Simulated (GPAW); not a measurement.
# Cost against accuracy in the optics of Mn2ZnAs2, part 2 of 2

Settings are changed, step by step, from a base run on Mn2ZnAs2.

GPAW 26.7.0; DFT, RPBE, plane-wave PAW (GPAW data sets), scalar-relativistic, RPA, optical limit.

So far. Step 4 (Dielectric function, RPA): The Im ε (E ∥ x) has a distinct peak at 3.98 eV.  Step 7 (Carrier damping, 0.4 eV): The Im ε (base run) has a distinct peak at 3.98 eV. 

## (8) Coarser mesh, 6×6×6

A change of the response mesh tests the sum over the zone.

This step: DFT, RPBE, plane-wave PAW (GPAW data sets), scalar-relativistic, bands at fixed density (GPAW 26.7.0).

File nscf.py:

```python
from ase.dft.bandgap import bandgap
from gpaw import GPAW, FermiDirac

calc = GPAW('gs.gpw').fixed_density(kpts={'size': (6, 6, 6), 'gamma': True}, nbands=65, convergence={'bands': 59},
                                    occupations=FermiDirac(0.05), txt='nscf.txt')
print('gap (eV)', bandgap(calc, output=None)[0])
print('direct gap (eV)', bandgap(calc, direct=True, output=None)[0])
print('top band over the Fermi level (eV)', min(calc.get_eigenvalues(kpt=k)[58] for k in range(len(calc.get_ibz_k_points()))) - calc.get_fermi_level())
calc.write('full.gpw', mode='all')
```

Command:

```bash
$ OMP_NUM_THREADS=1 python nscf.py
```

Numbers of over 12 decimals in the logs are rounded to 6 here.

What it wrote:

```text
Diagonalizing LCAO Hamiltonian
Converting LCAO to pw mode
convergence criteria:
- Maximum integral of absolute [eigenst]ate change: 4e-08 eV^2 / valence electron
maximum number of iterations: 150

SCF iterations
|iter     |      energy | eigst |  dens |  magmom |
|iter:   1||             | +2.69 |       |  +7.5956|
|iter:   2||             | +2.06 |       |  +7.5956|
|iter:   3||             | +1.24 |       |  +7.5956|
[...]
|iter:  16||             | -7.08 |       |  +7.5956|
|iter:  17||             | -7.30 |       |  +7.5956|
|iter:  18||             | -7.48c|       |  +7.5956|
SCF steps: 18
  __  _  _
 | _ |_)|_||  |
 |__||  | ||/\| - 26.7.0

Versions:
  Python: 3.12.14
  ASE:    3.29.0
  Numpy:  2.5.5
  Scipy:  1.18.1
  Libxc:  7.0.0

Input parameters:
  mode=PW(ecut=500.0),
  convergence={'bands': 59},
  gpts=array([24, 24, 35]),
  kpts=MonkhorstPack(size=(6, 6, 6), gamma=True),
  maxiter=150,
  nbands=65,
  occupations=Occupations(name='fermi-dirac', width=0.05, fixmagmom=False),
  parallel={},
  xc=XC(name='RPBE')

--- standard output ---
gap (eV) 0.0
direct gap (eV) 0.0
top band over the Fermi level (eV) 19.683702
```

The job ended after 4.9 min (1 thread of Arm Neoverse V2, shared host; peak memory 0.4 GiB).

## (9) Dielectric function on the coarser mesh, 6×6×6

The spectrum is a sum over the zone, so the mesh is the first thing to converge.

This step: DFT, RPBE, plane-wave PAW (GPAW data sets), scalar-relativistic, RPA, optical limit (GPAW 26.7.0).

File df.py:

```python
from gpaw.response.df import DielectricFunction

df = DielectricFunction('full.gpw', frequencies={'type': 'nonlinear', 'domega0': 0.03, 'omega2': 8},
                        ecut=50,
                        eta=0.1,
                        nbands=59,
                        rate=0.05,
                        txt='df.txt')
for direction in ['x']:
    df.get_dielectric_function(xc='RPA', direction=direction, filename=f'df_{direction}.csv')
```

Command:

```bash
$ OMP_NUM_THREADS=1 python df.py
```

What it wrote:

```text
Using integrator: PointIntegrator
NonLinearFrequencyDescriptor(from 0.000 to 106.549 eV, 546 points)
Nonperiodic BCs:  [False False False]
Using integrator: PointIntegrator
NonLinearFrequencyDescriptor(from 0.000 to 106.549 eV, 546 points)
Nonperiodic BCs:  [False False False]
Using integrator: PointIntegrator

Calculating chi0 body with:
    Ground state adapter containing:
    Number of spins: 2
    Number of kpoints: 216
    Number of irreducible kpoints: 34
    Number of completely occupied states: 21
    Number of partially occupied states: 32

[...]
Integral kind: spectral function wings

Calculating drude chi0 with:
    Number of frequency points:546
    Plasma frequency decay rate: 0.05 eV

    Ground state adapter containing:
    Number of spins: 2
    Number of kpoints: 216
    Number of irreducible kpoints: 34
    Number of completely occupied states: 21
    Number of partially occupied states: 32

Symmetries of q_c:
    Direct symmetries (Uq -> q): 12
    Indirect symmetries (TUq -> q): 0
In total 12 allowed symmetries.

34 groups of equivalent kpoints. 84.259259% reduction.

Integral kind: intraband
Plasma frequency:
[[3.88-0.j 0.  +0.j 0.  +0.j]
 [0.  +0.j 3.88-0.j 0.  +0.j]
 [0.  +0.j 0.  -0.j 3.16-0.j]]
```

Run time: 69 s. Hardware: 1 thread; peak memory 0.51 GiB.

The sum runs over mesh points 0.29 Å⁻¹ apart with no interpolation, so peaks are partly noise of the mesh, and the Drude plasma energy, a sum over the Fermi surface, isn't converged.

The runs together. Table of Im ε by photon energy; read off at these points:

```
photon energy (eV)  base run  dielectric function on the coarser mesh, 6×6×6
                 1      18.6                                            22.2
                 2      12.7                                            13.6
                 3      9.76                                            9.93
                 4      11.0                                            12.2
                 5      7.69                                            6.92
                 6      5.93                                            6.77
                 7      3.97                                            3.77
                 8      2.50                                            2.62
                 9      1.89                                            1.89
                10      1.61                                            1.69
                11      1.24                                            1.25
                12      1.02                                            1.01
                13     0.795                                           0.806
                14     0.639                                           0.672
                15     0.554                                           0.535
                16     0.473                                           0.476
                17     0.432                                           0.383
                18     0.389                                           0.375
                19     0.364                                           0.404
```

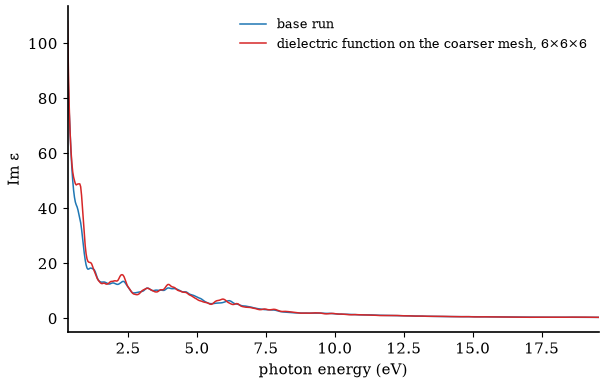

Im ε, plotted against photon energy.

## (10) Results

The carriers' damping of 0.05 eV is typed, not computed; it shapes the response at the lowest energies. The magnetic state comes from one start and need not be the lowest. The curves end at 20 eV, about where the summed bands run out. In this version of GPAW the matrix elements of the optical limit are incomplete, which can lower ε − 1 by up to a tenth where first-row anions or d states rule, and shift it by more in d metals. GPAW's carrier term has the form −ωp²/(ω + i·rate)², which damps like twice the rate and fails at low energy, so the curves leave the lowest energies out. In the base run the sum runs over mesh points 0.16 Å⁻¹ apart with no interpolation, so peaks are partly noise of the mesh, and the Drude plasma energy, a sum over the Fermi surface, isn't converged.

[Machine, clock and banner lines and Python warnings are left out of the logs.]

[Logs are printed without paths, hosts, clocks, repeated set-up lines and the standing remarks that a program may print on its own settings, such as how far it seeks lower states.]

[Hosts, paths, dates, database ids (printed as entryN), source tags and the programs' standing remarks are cut or masked in the printed files.]
